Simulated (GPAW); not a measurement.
# Optical spectrum of BaF2 (Frankdicksonite), level by level

Aim: to see which settings the spectrum of BaF2 (Frankdicksonite) depends on, and what each costs.

Main program and level: GPAW 26.7.0; DFT, PBE, plane-wave PAW (GPAW data sets), scalar-relativistic, RPA, optical limit.

### 1. Set-up

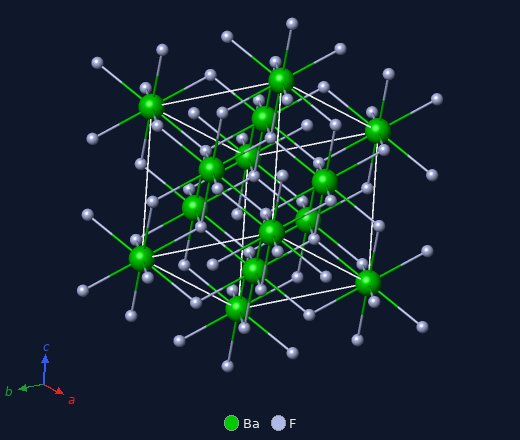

The starting structure, seen from a free direction (barium green, fluorine light blue). This picture shows the conventional cell, with its axes. Some periodic images of atoms are drawn too.

Coordinates:

```xyz
3
Lattice="0.0000 3.1000 3.1000 3.1000 0.0000 3.1000 3.1000 3.1000 0.0000" Properties=species:S:1:pos:R:3 pbc="T T T"
Ba    0.0000    0.0000    0.0000
F     4.6501    4.6501    4.6501
F     1.5500    1.5500    1.5500
```

### 2. Bands for the response

The response needs many more empty bands than the density does.

This step: DFT, PBE, plane-wave PAW (GPAW data sets), scalar-relativistic, bands at fixed density (GPAW 26.7.0).

Input file nscf.py:

```python
from ase.dft.bandgap import bandgap
from gpaw import GPAW, FermiDirac

calc = GPAW('gs.gpw').fixed_density(kpts={'size': (9, 9, 9), 'gamma': True}, nbands=52, convergence={'bands': 46},
                                    occupations=FermiDirac(0.001), txt='nscf.txt')
print('gap (eV)', bandgap(calc, output=None)[0])
print('direct gap (eV)', bandgap(calc, direct=True, output=None)[0])
print('top band over the Fermi level (eV)', min(calc.get_eigenvalues(kpt=k)[45] for k in range(len(calc.get_ibz_k_points()))) - calc.get_fermi_level())
calc.write('full.gpw', mode='all')
```

Run with:

```
OMP_NUM_THREADS=1 python nscf.py
```

Numbers of over 12 decimals in the logs are rounded to 6 here.

The log of the run:

```text
Diagonalizing LCAO Hamiltonian
Converting LCAO to pw mode
convergence criteria:
- Maximum integral of absolute [eigenst]ate change: 4e-08 eV^2 / valence electron
maximum number of iterations: 150

SCF iterations
|iter     |      energy | eigst |  dens |
|iter:   1||             | +3.71 |       |
|iter:   2||             | +2.44 |       |
|iter:   3||             | +1.50 |       |
[...]
|iter:  16||             | -7.21 |       |
|iter:  17||             | -7.36 |       |
|iter:  18||             | -7.57c|       |
SCF steps: 18
  __  _  _
 | _ |_)|_||  |
 |__||  | ||/\| - 26.7.0

Versions:
  Python: 3.12.14
  ASE:    3.29.0
  Numpy:  2.5.5
  Scipy:  1.18.1
  Libxc:  7.0.0

Input parameters:
  mode=PW(ecut=550.0),
  convergence={'bands': 46},
  gpts=array([24, 24, 24]),
  kpts=MonkhorstPack(size=(9, 9, 9), gamma=True),
  maxiter=150,
  nbands=52,
  occupations=Occupations(name='fermi-dirac', width=0.001, fixmagmom=False),
  parallel={},
  xc=XC(name='PBE')

--- standard output ---
gap (eV) 6.778602
direct gap (eV) 6.865469
top band over the Fermi level (eV) 35.079457
```

Elapsed: 90 s, on 1 thread of Arm Neoverse V1, shared host; peak memory 0.22 GiB.

Read-outs, printed or worked out from the files:

- gap on the k-mesh: 6.779 eV
- direct gap on the mesh: 6.865 eV

### 3. Dielectric function, RPA

Transitions between filled and empty bands, summed over the zone, give the optical response, so mesh, band count and broadening shape it.

The induced potential is part of this response.

This step: DFT, PBE, plane-wave PAW (GPAW data sets), scalar-relativistic, RPA, optical limit (GPAW 26.7.0).

Input file df.py:

```python
from gpaw.response.df import DielectricFunction

df = DielectricFunction('full.gpw', frequencies={'type': 'nonlinear', 'domega0': 0.03, 'omega2': 8},
                        ecut=70,
                        eta=0.12,
                        nbands=46,
                        txt='df.txt')
for direction in ['x']:
    df.get_dielectric_function(xc='RPA', direction=direction, filename=f'df_{direction}.csv')
```

Run with:

```
OMP_NUM_THREADS=1 python df.py
```

The log of the run:

```text
Using integrator: PointIntegrator
NonLinearFrequencyDescriptor(from 0.000 to 62.602 eV, 493 points)
Nonperiodic BCs:  [False False False]
Using integrator: PointIntegrator
NonLinearFrequencyDescriptor(from 0.000 to 62.602 eV, 493 points)
Nonperiodic BCs:  [False False False]

Calculating chi0 body with:
    Ground state adapter containing:
    Number of spins: 1
    Number of kpoints: 729
    Number of irreducible kpoints: 35
    Number of completely occupied states: 12
    Number of partially occupied states: 12

    Linear response parametrization:
    q_c: [0.0, 0.0, 0.0]
[...]
Calculating chi0 optical extensions with:
    Ground state adapter containing:
    Number of spins: 1
    Number of kpoints: 729
    Number of irreducible kpoints: 35
    Number of completely occupied states: 12
    Number of partially occupied states: 12

    Linear response parametrization:
    Number of frequency points: 493
    Planewave cutoff: 70.0
    Number of bands: 46
    Number of planewaves: 65
    Broadening (eta): 0.12
Integrating chi0 head and wings.

Symmetries of q_c:
    Direct symmetries (Uq -> q): 48
    Indirect symmetries (TUq -> q): 0
In total 48 allowed symmetries.

35 groups of equivalent kpoints. 95.198903% reduction.

Integral kind: spectral function wings
```

It took 13 s on 1 thread; peak memory 0.32 GiB.

Numbers from this step:

| Property | Result |
| --- | --- |
| electronic dielectric constant ε∞, mean over x, y and z (by symmetry where fewer were run) | 2.251 |
| main peak of Im epsilon, first axis | 9.796 eV |

The Im ε, E ∥ x has structure finer than the step of the table below, so its rows give means over 0.5 eV, whole bins alone (the curve runs from 0 to 14.0 eV). Peaks (eV: height): 9.82: 3.82, 11.87: 2.48.

Values under the direct gap are tails of Lorentzian lines. The Im ε, E ∥ x by photon energy; means over each step:

| photon energy (eV) | Im ε, E ∥ x |
| --- | --- |
| 0.5 | 0.00100 |
| 1.0 | 0.00204 |
| 1.5 | 0.00313 |
| 2.0 | 0.00432 |
| 2.5 | 0.00567 |
| 3.0 | 0.00722 |
| 3.5 | 0.00908 |
| 4.0 | 0.0114 |
| 4.5 | 0.0144 |
| 5.0 | 0.0184 |
| 5.5 | 0.0244 |
| 6.0 | 0.0345 |
| 6.5 | 0.0602 |
| 7.0 | 0.222 |
| 7.5 | 0.452 |
| 8.0 | 0.788 |
| 8.5 | 1.01 |
| 9.0 | 1.60 |
| 9.5 | 3.13 |
| 10.0 | 3.35 |
| 10.5 | 3.03 |
| 11.0 | 2.05 |
| 11.5 | 1.63 |
| 12.0 | 2.19 |
| 12.5 | 1.34 |
| 13.0 | 0.599 |
| 13.5 | 0.376 |

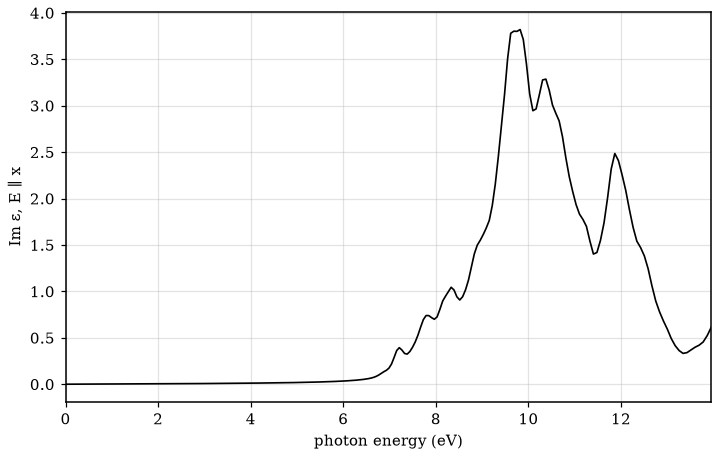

Im ε, E ∥ x against photon energy.

### 4. Scissors of 2 eV

A scissors shift moves all empty bands up rigidly, as a cheap stand-in for the quasiparticle correction.

Edit df.py of step 3 so:

```diff
@@ -6,2 +6,3 @@
                         nbands=46,
+                        eshift=2,
                         txt='df.txt')
```

Run with:

```
OMP_NUM_THREADS=1 python df.py
```

The log of the run:

```text
Using integrator: PointIntegrator
NonLinearFrequencyDescriptor(from 0.000 to 62.602 eV, 493 points)
Nonperiodic BCs:  [False False False]
Using integrator: PointIntegrator
NonLinearFrequencyDescriptor(from 0.000 to 62.602 eV, 493 points)
Nonperiodic BCs:  [False False False]

Calculating chi0 body with:
    Ground state adapter containing:
    Number of spins: 1
    Number of kpoints: 729
    Number of irreducible kpoints: 35
    Number of completely occupied states: 12
    Number of partially occupied states: 12

    Linear response parametrization:
    q_c: [0.0, 0.0, 0.0]
[...]
Calculating chi0 optical extensions with:
    Ground state adapter containing:
    Number of spins: 1
    Number of kpoints: 729
    Number of irreducible kpoints: 35
    Number of completely occupied states: 12
    Number of partially occupied states: 12

    Linear response parametrization:
    Number of frequency points: 493
    Planewave cutoff: 70.0
    Number of bands: 46
    Number of planewaves: 65
    Broadening (eta): 0.12
Integrating chi0 head and wings.

Symmetries of q_c:
    Direct symmetries (Uq -> q): 48
    Indirect symmetries (TUq -> q): 0
In total 48 allowed symmetries.

35 groups of equivalent kpoints. 95.198903% reduction.

Integral kind: spectral function wings
```

The job ended after 13 s (1 thread; peak memory 0.32 GiB).

Numbers from this step:

- electronic dielectric constant ε∞, mean over x, y and z (by symmetry where fewer were run): 2.094
- main peak of Im epsilon, first axis: 11.75 eV

The Im ε has structure finer than the step of the table below, so its rows give means over 0.5 eV, whole bins alone (the curve runs from 0 to 14.0 eV). Peaks (eV: height): base run 9.82: 3.82, 11.87: 2.48; scissors of 2 eV 11.71: 3.83.

The runs together. Table of Im ε by photon energy; means over each step:

| photon energy (eV) | base run | scissors of 2 eV |
| --- | --- | --- |
| 0.5 | 0.00100 | 6.0e-4 |
| 1.0 | 0.00204 | 0.00121 |
| 1.5 | 0.00313 | 0.00185 |
| 2.0 | 0.00432 | 0.00252 |
| 2.5 | 0.00567 | 0.00325 |
| 3.0 | 0.00722 | 0.00404 |
| 3.5 | 0.00908 | 0.00494 |
| 4.0 | 0.0114 | 0.00596 |
| 4.5 | 0.0144 | 0.00715 |
| 5.0 | 0.0184 | 0.00858 |
| 5.5 | 0.0244 | 0.0103 |
| 6.0 | 0.0345 | 0.0125 |
| 6.5 | 0.0602 | 0.0154 |
| 7.0 | 0.222 | 0.0194 |
| 7.5 | 0.452 | 0.0253 |
| 8.0 | 0.788 | 0.0354 |
| 8.5 | 1.01 | 0.0612 |
| 9.0 | 1.60 | 0.222 |
| 9.5 | 3.13 | 0.453 |
| 10.0 | 3.35 | 0.791 |
| 10.5 | 3.03 | 1.01 |
| 11.0 | 2.05 | 1.61 |
| 11.5 | 1.63 | 3.13 |
| 12.0 | 2.19 | 3.36 |
| 12.5 | 1.34 | 3.04 |
| 13.0 | 0.599 | 2.06 |
| 13.5 | 0.376 | 1.64 |

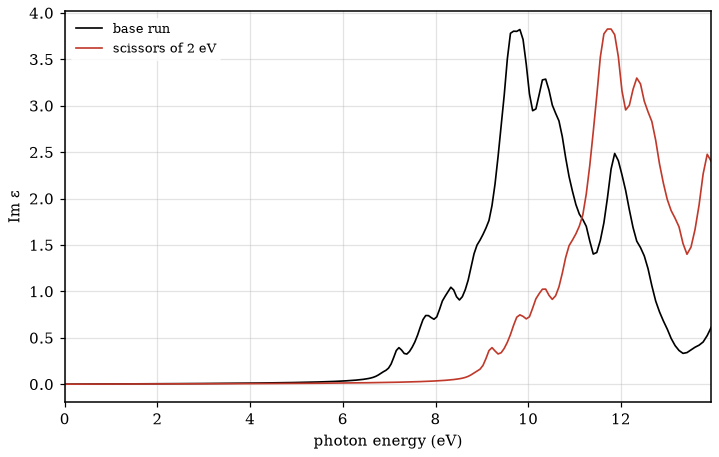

Im ε against photon energy.

ε∞ goes from 2.25 to 2.09 and the main peak goes from 9.80 to 11.7 eV, at about the same cost with the bands' step included (this step alone took 13 s, against 13 s).

### 5. Scissors of 3 eV

Edit df.py of step 4 so:

```diff
@@ -6,3 +6,3 @@
                         nbands=46,
-                        eshift=2,
+                        eshift=3,
                         txt='df.txt')
```

Run with:

```
OMP_NUM_THREADS=1 python df.py
```

The log of the run:

```text
Using integrator: PointIntegrator
NonLinearFrequencyDescriptor(from 0.000 to 62.602 eV, 493 points)
Nonperiodic BCs:  [False False False]
Using integrator: PointIntegrator
NonLinearFrequencyDescriptor(from 0.000 to 62.602 eV, 493 points)
Nonperiodic BCs:  [False False False]

Calculating chi0 body with:
    Ground state adapter containing:
    Number of spins: 1
    Number of kpoints: 729
    Number of irreducible kpoints: 35
    Number of completely occupied states: 12
    Number of partially occupied states: 12

    Linear response parametrization:
    q_c: [0.0, 0.0, 0.0]
[...]
Calculating chi0 optical extensions with:
    Ground state adapter containing:
    Number of spins: 1
    Number of kpoints: 729
    Number of irreducible kpoints: 35
    Number of completely occupied states: 12
    Number of partially occupied states: 12

    Linear response parametrization:
    Number of frequency points: 493
    Planewave cutoff: 70.0
    Number of bands: 46
    Number of planewaves: 65
    Broadening (eta): 0.12
Integrating chi0 head and wings.

Symmetries of q_c:
    Direct symmetries (Uq -> q): 48
    Indirect symmetries (TUq -> q): 0
In total 48 allowed symmetries.

35 groups of equivalent kpoints. 95.198903% reduction.

Integral kind: spectral function wings
```

It took 13 s on 1 thread; peak memory 0.32 GiB.

Read-outs, printed or worked out from the files:

| Property | Result |
| --- | --- |
| electronic dielectric constant ε∞, mean over x, y and z (by symmetry where fewer were run) | 2.031 |
| main peak of Im epsilon, first axis | 12.80 eV |

The Im ε has structure finer than the step of the table below, so its rows give means over 0.5 eV, whole bins alone (the curve runs from 0 to 14.0 eV). Peaks (eV: height): base run 9.82: 3.82, 11.87: 2.48; scissors of 3 eV 12.83: 3.83.

The runs together. The Im ε by photon energy; means over each step:

| photon energy (eV) | base run | scissors of 3 eV |
| --- | --- | --- |
| 0.5 | 0.00100 | 4.8e-4 |
| 1.0 | 0.00204 | 9.7e-4 |
| 1.5 | 0.00313 | 0.00148 |
| 2.0 | 0.00432 | 0.00201 |
| 2.5 | 0.00567 | 0.00257 |
| 3.0 | 0.00722 | 0.00318 |
| 3.5 | 0.00908 | 0.00385 |
| 4.0 | 0.0114 | 0.00460 |
| 4.5 | 0.0144 | 0.00545 |
| 5.0 | 0.0184 | 0.00643 |
| 5.5 | 0.0244 | 0.00759 |
| 6.0 | 0.0345 | 0.00898 |
| 6.5 | 0.0602 | 0.0107 |
| 7.0 | 0.222 | 0.0129 |
| 7.5 | 0.452 | 0.0158 |
| 8.0 | 0.788 | 0.0197 |
| 8.5 | 1.01 | 0.0256 |
| 9.0 | 1.60 | 0.0357 |
| 9.5 | 3.13 | 0.0614 |
| 10.0 | 3.35 | 0.223 |
| 10.5 | 3.03 | 0.455 |
| 11.0 | 2.05 | 0.790 |
| 11.5 | 1.63 | 1.01 |
| 12.0 | 2.19 | 1.61 |
| 12.5 | 1.34 | 3.13 |
| 13.0 | 0.599 | 3.36 |
| 13.5 | 0.376 | 3.04 |

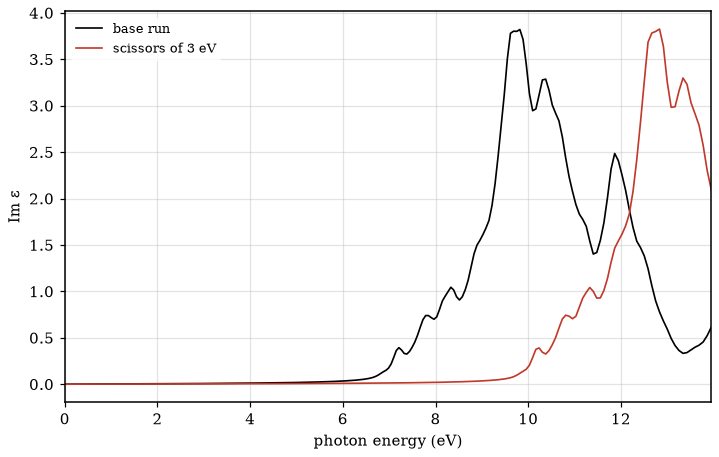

Im ε, plotted against photon energy.

ε∞ goes from 2.25 to 2.03 and the main peak goes from 9.80 to 12.8 eV, at about the same cost with the bands' step included (this step alone took 13 s, against 13 s).

### 6. ALDA kernel

The adiabatic LDA kernel adds short-range exchange and correlation to the response; in crystals it binds no excitons.

This step: DFT, PBE, plane-wave PAW (GPAW data sets), scalar-relativistic, linear-response TDDFT with the ALDA kernel, optical limit (GPAW 26.7.0).

Input file df.py:

```python
from gpaw.response.df import DielectricFunction

df = DielectricFunction('full.gpw', frequencies={'type': 'nonlinear', 'domega0': 0.03, 'omega2': 8},
                        ecut=70,
                        eta=0.12,
                        nbands=46,
                        txt='df.txt')
for direction in ['x']:
    df.get_dielectric_function(xc='ALDA', direction=direction, filename=f'df_{direction}.csv')
```

Run with:

```
OMP_NUM_THREADS=1 python df.py
```

The log of the run:

```text
Using integrator: PointIntegrator
NonLinearFrequencyDescriptor(from 0.000 to 62.602 eV, 493 points)
Nonperiodic BCs:  [False False False]
Using integrator: PointIntegrator
NonLinearFrequencyDescriptor(from 0.000 to 62.602 eV, 493 points)
Nonperiodic BCs:  [False False False]

Calculating chi0 body with:
    Ground state adapter containing:
    Number of spins: 1
    Number of kpoints: 729
    Number of irreducible kpoints: 35
    Number of completely occupied states: 12
    Number of partially occupied states: 12

    Linear response parametrization:
    q_c: [0.0, 0.0, 0.0]
[...]
Calculating chi0 optical extensions with:
    Ground state adapter containing:
    Number of spins: 1
    Number of kpoints: 729
    Number of irreducible kpoints: 35
    Number of completely occupied states: 12
    Number of partially occupied states: 12

    Linear response parametrization:
    Number of frequency points: 493
    Planewave cutoff: 70.0
    Number of bands: 46
    Number of planewaves: 65
    Broadening (eta): 0.12
Integrating chi0 head and wings.

Symmetries of q_c:
    Direct symmetries (Uq -> q): 48
    Indirect symmetries (TUq -> q): 0
In total 48 allowed symmetries.

35 groups of equivalent kpoints. 95.198903% reduction.

Integral kind: spectral function wings
```

Wall time 16 s (1 thread); peak memory 0.96 GiB.

Numbers from this step:

| Property | Result |
| --- | --- |
| electronic dielectric constant ε∞, mean over x, y and z (by symmetry where fewer were run) | 2.308 |
| main peak of Im epsilon, first axis | 9.625 eV |

The Im ε has structure finer than the step of the table below, so its rows give means over 0.5 eV, whole bins alone (the curve runs from 0 to 14.0 eV). Peaks (eV: height): base run 9.82: 3.82, 11.87: 2.48; ALDA kernel 9.62: 4.12, 11.87: 2.53.

The runs together. The Im ε by photon energy; means over each step:

| photon energy (eV) | base run | ALDA kernel |
| --- | --- | --- |
| 0.5 | 0.00100 | 0.00107 |
| 1.0 | 0.00204 | 0.00217 |
| 1.5 | 0.00313 | 0.00334 |
| 2.0 | 0.00432 | 0.00461 |
| 2.5 | 0.00567 | 0.00605 |
| 3.0 | 0.00722 | 0.00772 |
| 3.5 | 0.00908 | 0.00973 |
| 4.0 | 0.0114 | 0.0122 |
| 4.5 | 0.0144 | 0.0155 |
| 5.0 | 0.0184 | 0.0199 |
| 5.5 | 0.0244 | 0.0266 |
| 6.0 | 0.0345 | 0.0379 |
| 6.5 | 0.0602 | 0.0675 |
| 7.0 | 0.222 | 0.258 |
| 7.5 | 0.452 | 0.537 |
| 8.0 | 0.788 | 0.930 |
| 8.5 | 1.01 | 1.16 |
| 9.0 | 1.60 | 1.83 |
| 9.5 | 3.13 | 3.50 |
| 10.0 | 3.35 | 3.29 |
| 10.5 | 3.03 | 2.89 |
| 11.0 | 2.05 | 1.91 |
| 11.5 | 1.63 | 1.64 |
| 12.0 | 2.19 | 2.20 |
| 12.5 | 1.34 | 1.29 |
| 13.0 | 0.599 | 0.575 |
| 13.5 | 0.376 | 0.374 |

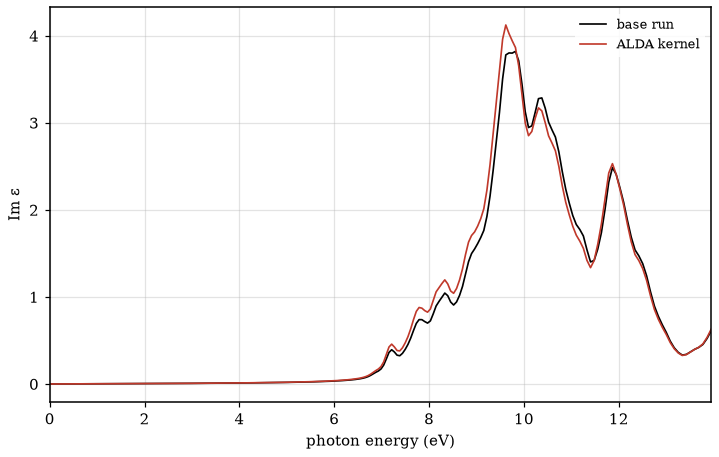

Im ε against photon energy.

ε∞ goes from 2.25 to 2.31 and the main peak goes from 9.80 to 9.62 eV, at about the same cost with the bands' step included (this step alone took 16 s, against 13 s).

### 7. ALDA kernel with scissors of 0.5 eV

Edit df.py of step 6 so:

```diff
@@ -6,2 +6,3 @@
                         nbands=46,
+                        eshift=0.5,
                         txt='df.txt')
```

Run with:

```
OMP_NUM_THREADS=1 python df.py
```

The log of the run:

```text
Using integrator: PointIntegrator
NonLinearFrequencyDescriptor(from 0.000 to 62.602 eV, 493 points)
Nonperiodic BCs:  [False False False]
Using integrator: PointIntegrator
NonLinearFrequencyDescriptor(from 0.000 to 62.602 eV, 493 points)
Nonperiodic BCs:  [False False False]

Calculating chi0 body with:
    Ground state adapter containing:
    Number of spins: 1
    Number of kpoints: 729
    Number of irreducible kpoints: 35
    Number of completely occupied states: 12
    Number of partially occupied states: 12

    Linear response parametrization:
    q_c: [0.0, 0.0, 0.0]
[...]
Calculating chi0 optical extensions with:
    Ground state adapter containing:
    Number of spins: 1
    Number of kpoints: 729
    Number of irreducible kpoints: 35
    Number of completely occupied states: 12
    Number of partially occupied states: 12

    Linear response parametrization:
    Number of frequency points: 493
    Planewave cutoff: 70.0
    Number of bands: 46
    Number of planewaves: 65
    Broadening (eta): 0.12
Integrating chi0 head and wings.

Symmetries of q_c:
    Direct symmetries (Uq -> q): 48
    Indirect symmetries (TUq -> q): 0
In total 48 allowed symmetries.

35 groups of equivalent kpoints. 95.198903% reduction.

Integral kind: spectral function wings
```

Elapsed: 16 s, on 1 thread; peak memory 0.96 GiB.

This step gave:

| Item | Value |
| --- | --- |
| electronic dielectric constant ε∞, mean over x, y and z (by symmetry where fewer were run) | 2.261 |
| main peak of Im epsilon, first axis | 10.12 eV |

The Im ε has structure finer than the step of the table below, so its rows give means over 1 eV, whole bins alone (the curve runs from 0 to 14.0 eV). Peaks (eV: height): base run 9.8: 3.82, 11.9: 2.48; ALDA kernel with scissors of 0.5 eV 10.1: 4.12, 12.3: 2.50.

The runs together. The Im ε by photon energy; means over each step:

| photon energy (eV) | base run | ALDA kernel with scissors of 0.5 eV |
| --- | --- | --- |
| 1 | 0.00204 | 0.00189 |
| 2 | 0.00434 | 0.00399 |
| 3 | 0.00726 | 0.00659 |
| 4 | 0.0115 | 0.0102 |
| 5 | 0.0186 | 0.0160 |
| 6 | 0.0359 | 0.0274 |
| 7 | 0.217 | 0.0831 |
| 8 | 0.780 | 0.573 |
| 9 | 1.71 | 1.25 |
| 10 | 3.39 | 3.16 |
| 11 | 2.12 | 2.72 |
| 12 | 1.92 | 1.85 |
| 13 | 0.674 | 1.32 |

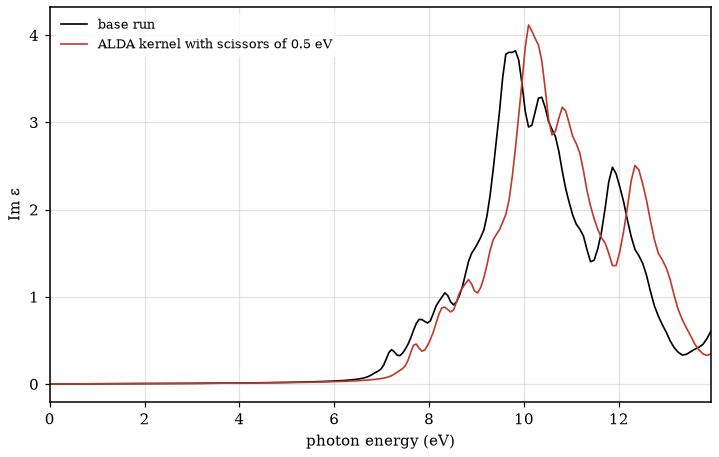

Im ε against photon energy.

ε∞ goes from 2.25 to 2.26 and the main peak goes from 9.80 to 10.1 eV, at about the same cost with the bands' step included (this step alone took 16 s, against 13 s). Kernel and scissors change together here, so their effects are mixed.

[end of part 1 of 2]

[Machine, clock and banner lines and Python warnings are left out of the logs.]

[Logs are printed without paths, hosts, clocks, repeated set-up lines and the standing remarks that a program may print on its own settings, such as how far it seeks lower states.]

[Hosts, paths, dates, database ids (printed as entryN), source tags and the programs' standing remarks are cut or masked in the printed files.]
